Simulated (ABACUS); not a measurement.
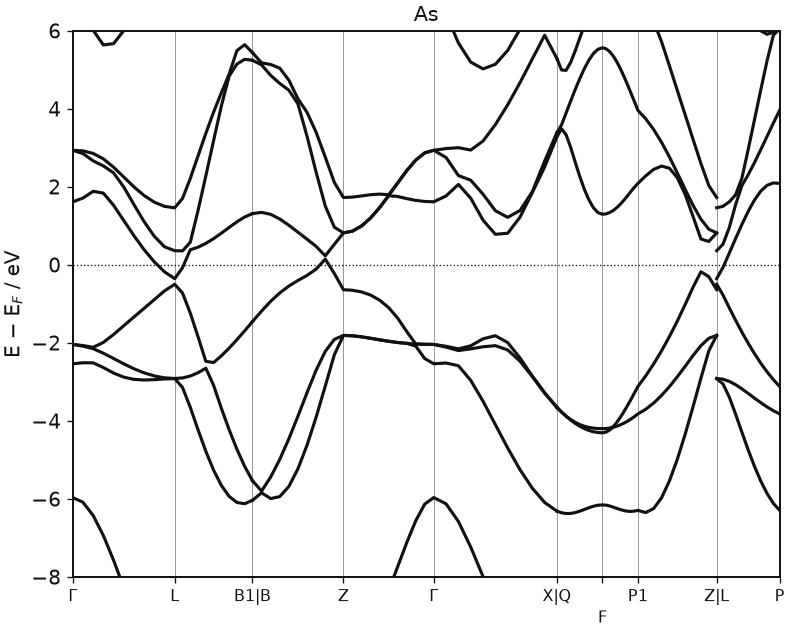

Band structure. Energies are counted from the Fermi level.

Question: Which Bravais lattice do the labels of the path belong to?

Answer: A rhombohedral lattice: the path Γ–L–B1|B–Z–Γ–X|Q–F–P1–Z|L–P runs through the special points of its Brillouin zone.

System: As, space group R-3m (No. 166), 2 atoms in the primitive cell; a = 3.762 Å, c = 10.542 Å (hexagonal axes).

Method: revTPSS, SG15 ONCV 1.2 PBE, no spin polarisation, no spin-orbit coupling, 1320 eV cutoff, Fermi-Dirac smearing of 0.05 eV (ABACUS 3.10.1).

Question: Does this material conduct, going by its bands?

Answer: A metal: bands cross the Fermi level along this path.

Question: Which levels at Z lie nearest to the Fermi level?

Answer: At Z the nearest levels lie 0.64 eV below and 0.82 eV above the Fermi level.

The density is read from an earlier self-consistent run, whose mesh may be coarse. The potentials were made for another functional. Spin-orbit coupling is left out, which matters for As. Bands are joined in order of energy, so crossings between the computed points show as kinks or gaps. In reduced coordinates of the cell that was run, L is (0.5, 0, 0), B1 is (0.5, 0.23, −0.23), B is (0.77, 0.5, 0.23), Z is (0.5, 0.5, 0.5), X is (0.365, 0, −0.365), Q is (0.635, 0.365, 0), F is (0.5, 0.5, 0), P1 is (0.635, 0.635, 0.23) and P is (0.77, 0.365, 0.365).

Cost: the ABACUS run behind this (2 atoms in its input, one SCF iteration) took 32 s (wall time) on 4 MPI ranks of Intel Xeon 6975P-C (Granite Rapids). Launch command: `OMP_NUM_THREADS=1 mpirun -np 4 abacus > log`. The host was shared with other jobs.
